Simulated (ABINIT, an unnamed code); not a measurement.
# Li2HN (Imm2): Bethe-Salpeter spectra with ABINIT, part 3 of 3

Aim: the absorption spectrum of Li2HN (Imm2) with electron-hole interaction, and what each part of the kernel does.

ABINIT 10.8.3 and the unnamed code; LDA and many-body steps on it, plane waves. Known limits of the many-body steps: not at the basis limit; coarse k mesh; bindings not settled in the k mesh.

So far. Step 8 (Dielectric constant by perturbation theory): The field response gives a mean ε∞ of 3.67, which the model screening below takes as its input. Step 10 (Empty states on the mesh, 6×6×6 mesh, 22 bands): On this mesh the gap is 3.042 eV.

## Step 12: Empty states on the mesh, 8×8×8 mesh, 22 bands

This step: DFT, LDA, plane waves, norm-conserving pseudopotentials.

Input file run.abi:

```
acell 3*1.0 Angstrom
rprim 
  -1.773195000000 2.707375000000 1.727571000000
  1.773195000000 -2.707375000000 1.727571000000
  1.773195000000 2.707375000000 -1.727571000000
ntypat 3
znucl 3 1 7
natom 4
typat 1 1 2 3
xred 
  0.805913000000 0.522038000000 0.283875000000
  0.238163000000 0.522038000000 0.716125000000
  0.237489000000 0.237489000000 0.000000000000
  0.938435000000 0.938435000000 0.000000000000
pp_dirpath "pseudos"
pseudos "Li.upf, H.upf, N.upf"
ecut 36
ngkpt 8 8 8
nshiftk 1
shiftk 0.11 0.21 0.31
kptopt 3
chksymbreak 0
iscf -2
irdden 1
istwfk *1
nband 22
nbdbuf 4
tolwfr 1e-09
nstep 60
prtvol 0
indata_prefix "in"
outdata_prefix "out"
tmpdata_prefix "tmp"
```

Started as:

```
$ OMP_NUM_THREADS=1 mpirun -n 4 abinit run.abi > log
```

Numbers of over 12 decimals in the logs are rounded to 6 here.

The program printed:

```text
.Version 10.8.3 of ABINIT. v10.8.2 released Aug 2026.

 Symmetries : space group Im m 2 (# 44); Bravais oI (body-center ortho.)
[... echo of the input left out ...]
== DATASET  1 ==================================================================
-   mpi_nproc: 4, omp_nthreads: 1 (-1 if OMP is not activated)

--- !DatasetInfo
iteration_state: {dtset: 1, }
dimensions: {natom: 4, nkpt: 512, mband: 22, nsppol: 1, nspinor: 1, nspden: 1, mpw: 2329, }
cutoff_energies: {ecut:  36.0, pawecutdg:  -1.0, }
[...]
-1.55222   -1.54606   -0.46790   -0.06498    0.03639    0.04027    0.15264    0.30310
   0.34210    0.36099    0.49829    0.53830    0.56104    0.61476    0.67578    0.77763
   0.79816    0.87448    0.92701    0.98148    1.16772    1.26869
 prteigrs : prtvol=0 or 1, do not print more k-points.

== END DATASET(S) ==============================================================
================================================================================

 -outvars: echo values of variables after computation  --------
            nband          22
             nkpt         512
          spgroup          44
 [... the other variables as echoed above ...]

 Calculation completed.
```

Numbers from this step:

```yaml
gap: 2.886 eV
k_of_the_valence_top: 0.0138, 0.0263, -0.0862
k_of_the_conduction_bottom: -0.4862, -0.4737, 0.4138
least_direct_gap: 3.058 eV
k_points_computed: 512
lowest_point_of_the_top_converged_band_above_the_valence_top: 21.73 eV
```

On this mesh the gap is 2.886 eV.

## Step 13: Denser, shifted k mesh (8×8×8)

This step: Bethe-Salpeter equation on LDA with a scissors shift, plane waves, norm-conserving pseudopotentials.

Edit run.abi of step 12 so:

```diff
@@ -22,10 +22,23 @@
 chksymbreak 0
-iscf -2
+istwfk *1
+occopt 1
+irdwfk 1
+optdriver 99
+bs_calctype 1
+mbpt_sciss 1.712 eV
+bs_loband 4
+nband 9
+bs_exchange_term 1
+bs_coulomb_term 21
+bs_coupling 0
+bs_algorithm 2
+bs_freq_mesh 0 11 0.1 eV
+zcut 0.15 eV
+ecuteps 3
+ecutwfn 18
+inclvkb 2
+mdf_epsinf 3.66
 irdden 1
-istwfk *1
-nband 22
-nbdbuf 4
-tolwfr 1e-09
-nstep 60
-prtvol 0
+bs_haydock_niter 300
+bs_haydock_tol -0.02 0
 indata_prefix "in"
```

The program printed:

```text
.Version 10.8.3 of ABINIT. v10.8.2 released Aug 2026.

 Symmetries : space group Im m 2 (# 44); Bravais oI (body-center ortho.)
[... echo of the input left out ...]
== DATASET  1 ==================================================================
-   mpi_nproc: 4, omp_nthreads: 1 (-1 if OMP is not activated)

--- !DatasetInfo
iteration_state: {dtset: 1, }
dimensions: {natom: 4, nkpt: 512, mband: 9, nsppol: 1, nspinor: 1, nspden: 1, mpw: 830, }
cutoff_energies: {ecut:  18.0, pawecutdg:  -1.0, }
[...]
0.1000   3.2931   0.0019   2.8143   0.0008   3.2643   0.0018
   0.2000   3.2950   0.0038   2.8151   0.0017   3.2661   0.0035
[...]
0.8000   3.3338   0.0160   2.8320   0.0068   3.3019   0.0147
   0.9000   3.3451   0.0182   2.8368   0.0077   3.3124   0.0167

== END DATASET(S) ==============================================================
================================================================================

 -outvars: echo values of variables after computation  --------
           etotal      0.0000000000E+00
            nband           9
             nkpt         512
          spgroup          44
 [... the other variables as echoed above ...]

 Calculation completed.
```

Numbers from this step:

| Quantity | Value |
| --- | --- |
| direct gap of the transition levels | 4.770 eV |
| transitions in the window | 4608 |
| Coulomb term of one mesh cell | 0.4350 eV |

## Step 14: Two recursion steps

Edit run.abi of step 13 so:

```diff
@@ -17,6 +17,6 @@
 ecut 36
-ngkpt 8 8 8
+ngkpt 4 4 4
 nshiftk 1
-shiftk 0.11 0.21 0.31
-kptopt 3
+shiftk 0 0 0
+kptopt 1
 chksymbreak 0
@@ -28,17 +28,15 @@
 mbpt_sciss 1.712 eV
-bs_loband 4
-nband 9
+bs_loband 5
+nband 8
 bs_exchange_term 1
-bs_coulomb_term 21
+bs_coulomb_term 11
 bs_coupling 0
 bs_algorithm 2
-bs_freq_mesh 0 11 0.1 eV
+bs_freq_mesh 0 8 0.05 eV
 zcut 0.15 eV
-ecuteps 3
+ecuteps 4
 ecutwfn 18
 inclvkb 2
-mdf_epsinf 3.66
-irdden 1
-bs_haydock_niter 300
-bs_haydock_tol -0.02 0
+irdscr 1
+bs_haydock_niter 2
 indata_prefix "in"
```

The program printed:

```text
.Version 10.8.3 of ABINIT. v10.8.2 released Aug 2026.

 Symmetries : space group Im m 2 (# 44); Bravais oI (body-center ortho.)
[... echo of the input left out ...]
== DATASET  1 ==================================================================
-   mpi_nproc: 4, omp_nthreads: 1 (-1 if OMP is not activated)

--- !DatasetInfo
iteration_state: {dtset: 1, }
dimensions: {natom: 4, nkpt: 18, mband: 8, nsppol: 1, nspinor: 1, nspden: 1, mpw: 828, }
cutoff_energies: {ecut:  18.0, pawecutdg:  -1.0, }
electrons: {nelect:   1.20000000E+01, charge:   0.00000000E+00, occopt:   1.00000000E+00, tsmear:   1.00000000E-02, }

 Exciton: Calculation of dielectric properties by solving the Bethe-Salpeter equation
 in frequency domain and reciprocal space on a transitions basis set.
 Based on a program developed by L. Reining, V. Olevano, F. Sottile,
 S. Albrecht, and G. Onida. Incorporated in ABINIT by M. Giantomassi.

.Using double precision arithmetic ; gwpc =  8

[... cell and pseudopotentials left out ...]
--------------------------------------------------------------------------------

 ==== K-mesh for the wavefunctions ====
 Number of points in the irreducible wedge :    18
[... list of points left out ...]
 Together with  4 symmetry operations and time-reversal symmetry
 yields    64 points in the full Brillouin Zone.

 ==== Q-mesh for the screening function ====
 Number of points in the irreducible wedge :    18
[... list of points left out ...]
 Together with  4 symmetry operations and time-reversal symmetry
 yields    64 points in the full Brillouin Zone.

 vcoul_init : cutoff-mode = AUXILIARY_FUNCTION
 q-points for optical limit:   1
     1)      0.000010    0.000020    0.000030
 setmesh: FFT mesh size selected  =    15x   15x   15
[...]
q = (  0.876015  0.000000  0.000000) [r.l.u.]
 q = (  0.000000  0.744314  0.000000) [r.l.u.]
 q = (  0.000000  0.000000  0.892268) [r.l.u.]
 q = ( -0.533305  0.533305  0.533305) [r.l.u.]
 q = (  0.814268 -0.814268  0.814268) [r.l.u.]
 q = (  0.519583  0.519583 -0.519583) [r.l.u.]
 Number of electrons calculated from density =   11.9893; Expected =   12.0000
 average of density, n =  0.053555
 r_s =    1.6458
 omega_plasma =   22.3231 [eV]

. Writing resonant excitonic Hamiltonian on file out_BSR; file size=   0.00 [Gb].
 Writing KS-RPA macroscopic dielectric function without local fields to file: out_RPA_NLF_MDF
 Writing GW-RPA macroscopic dielectric function without local fields to file: out_GW_NLF_MDF
 WARNING: Haydock algorithm did not converge within   2.00E-02 after 2 iterations.
 WARNING: Haydock algorithm did not converge within   2.00E-02 after 2 iterations.
 WARNING: Haydock algorithm did not converge within   2.00E-02 after 2 iterations.
 WARNING: Haydock algorithm did not converge within   2.00E-02 after 2 iterations.
 WARNING: Haydock algorithm did not converge within   2.00E-02 after 2 iterations.
 WARNING: Haydock algorithm did not converge within   2.00E-02 after 2 iterations.
 Writing EXC Macroscopic dielectric function to file: out_EXC_MDF

 Macroscopic dielectric function:
 omega [eV] <KS_RPA_nlf>  <GW_RPA_nlf>  <BSE>
   0.0000   2.5267   0.0000   2.1541   0.0000   2.5614   0.0000
   0.0500   2.5268   0.0009   2.1541   0.0004   2.5610  -0.0022
   0.1000   2.5273   0.0019   2.1543   0.0007   2.5600  -0.0045
[...]
0.4000   2.5367   0.0077   2.1579   0.0029   2.5371  -0.0205
   0.4500   2.5394   0.0087   2.1589   0.0033   2.5300  -0.0239

== END DATASET(S) ==============================================================
================================================================================

 -outvars: echo values of variables after computation  --------
           etotal      0.0000000000E+00
            nband           8
             nkpt          18
          spgroup          44
 [... the other variables as echoed above ...]

 Calculation completed.
```

The run ended normally, though the input holds a fault or crude settings.

The fault put into this input: two recursion steps.

## Step 15: The runs together

```
                           run   mesh  transitions  broadening (eV)  direct gap (eV)  lowest state (eV)  binding (eV)  mesh cell's term (eV)  tallest peak (eV)  height
                      excitons  4×4×4          576             0.15            4.563              3.653         0.910                  0.909               6.50    6.18
    triplet (no exchange term)  4×4×4          384             0.15            4.563              3.602         0.962                  0.909                  -       -
           beyond Tamm-Dancoff  4×4×4          384             0.15            4.563              3.650         0.913                  0.909               6.50    5.91
               model screening  4×4×4          576             0.15            4.563                  -             -                  0.870               6.60    5.83
denser, shifted k mesh (6×6×6)  6×6×6         1944             0.15            4.905                  -             -                  0.580               6.90    5.70
denser, shifted k mesh (8×8×8)  8×8×8         4608             0.15            4.770                  -             -                  0.435               6.90    5.85
```

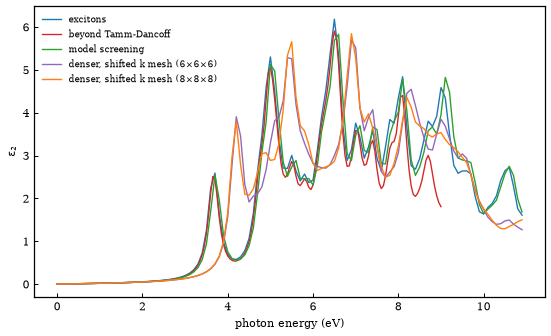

The spectra of the runs.

## Step 16: Outcome

```
excitons                       : lowest state 3.653 eV (not settled in the k mesh)
triplet (no exchange term)     : lowest state 3.602 eV (not settled in the k mesh)
beyond Tamm-Dancoff            : lowest state 3.650 eV (not settled in the k mesh)
model screening                : tallest peak 6.6 eV
denser, shifted k mesh (6×6×6) : tallest peak 6.9 eV
denser, shifted k mesh (8×8×8) : tallest peak 6.9 eV
```

What this shows: On the 4×4×4 mesh the lowest exciton lies at 3.653 eV, 0.910 eV below the direct gap; one cell of the mesh carries a screened Coulomb term of 0.91 eV by a cubic estimate, rough for this lattice, so this binding is not shown settled. Triplet (no exchange term), against «excitons (4×4×4)»: the lowest state moves by −0.052 eV (keys changed: nband, bs_exchange_term and bs_freq_mesh). Triplets are dark. Beyond Tamm-Dancoff, against «excitons (4×4×4)»: the lowest state stays within 0.01 eV (keys changed: nband, bs_coupling and bs_freq_mesh). Model screening, against «excitons (4×4×4)»: the tallest peak goes from 6.50 eV to 6.60 eV (keys changed: bs_coulomb_term, bs_algorithm, irdscr, mdf_epsinf, irdden, bs_haydock_niter and bs_haydock_tol). Denser, shifted k mesh (6×6×6), against «model screening (4×4×4)»: the tallest peak goes from 6.60 eV to 6.90 eV (keys changed: ngkpt, shiftk, kptopt and ecuteps). Denser, shifted k mesh (8×8×8), against «denser, shifted k mesh (6×6×6)»: the tallest peak stays (keys changed: ngkpt). For «beyond Tamm-Dancoff» the program prints the energy to 0.01 eV alone, so further digits and smaller shifts mean nothing. A rigid shift treats all transitions alike. In the G0W0 table the openings from the upper filled bands to the empty bands at the same k run from +1.67 to +2.52 eV (median +2.11), where the shift is +1.71 eV, so peaks stand off by such differences. Lines within a few meV of each other can be one level split by numerical noise, or distinct levels. Screening is static and electronic alone, and only transitions inside the band window count. The 4×4×4 mesh is coarse for this cell, which bears on the long-range parts of exchange and screening.

[Paths, hosts, dates, memory and timing lines, banners, echoed tables and standing remarks are left out of the program output.]

[Logs are printed without paths, hosts, clocks, repeated set-up lines and the standing remarks that a program may print on its own settings, such as how far it seeks lower states.]

[Runs of the session that timed out or met a known fault of the program may be left out.]

[Hosts, paths, dates, database ids (printed as entryN), source tags and the programs' standing remarks are cut or masked in the printed files.]

[G0W0 gaps are taken among the corrected bands and points alone; a level outside them can change the order at an edge.]

[Where the unnamed code stands beside ABINIT at settings called matched, ABINIT's density can come from a denser mesh and the files from another edition; pairs whose starting gaps differed by over 0.03 eV were left out, so agreement reads better than it is.]
